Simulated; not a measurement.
# Ca₂Sn: phonon dispersion

Ca₂Sn in the cubic space group Fm3̄m, with a = 7.470 Å. The phonons were computed with PBEsol by linear response on a 2 × 2 × 2 mesh of wavevectors (a plane-wave cutoff of 420 eV and 8 × 8 × 8 k-points), at the computed lattice constants. The density of states is smoothed a little.

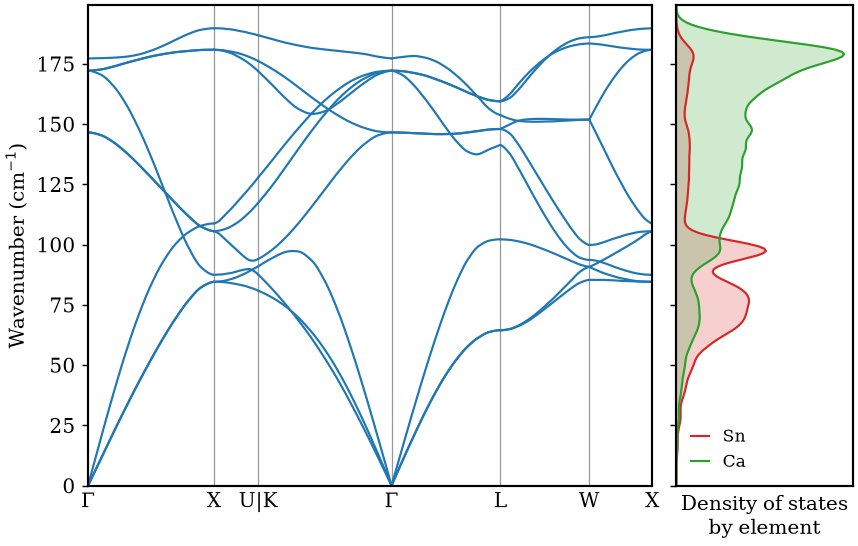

## Read from the plot

1. Which of the acoustic branches coincide along a line from Γ?
2. What is the highest frequency on the path, in cm⁻¹ and in meV?
3. What do the slopes of the acoustic branches at Γ tell?
4. How many atoms does the primitive cell hold, judging by the number of branches?

## Answers

1. Along Γ–X, for example, the two lowest branches coincide: they are the transverse acoustic pair, which reaches 84.6 cm⁻¹ at X.
2. 190 cm⁻¹, which is 23.5 meV.
3. The slopes of the acoustic branches next to Γ give speeds of sound towards X of 2.4 km/s for the two transverse waves and 4.3 km/s for the longitudinal one.
4. Three: there are 9 branches, three for each atom.

The LO–TO splitting is included. It puts the highest mode at Γ, approached from X, at 177 cm⁻¹; without it all modes there would lie at 172 cm⁻¹ or below.

The structure is taken as given: this run doesn't tell whether it is the form that the compound takes at room conditions.

The run (DFPT phonons, PBEsol, Ca2Sn, 3 atoms, k-mesh 8×8×8, cutoff 420 eV, q-mesh 2×2×2) took 72 s on 4 threads of Arm Neoverse V2, shared host.
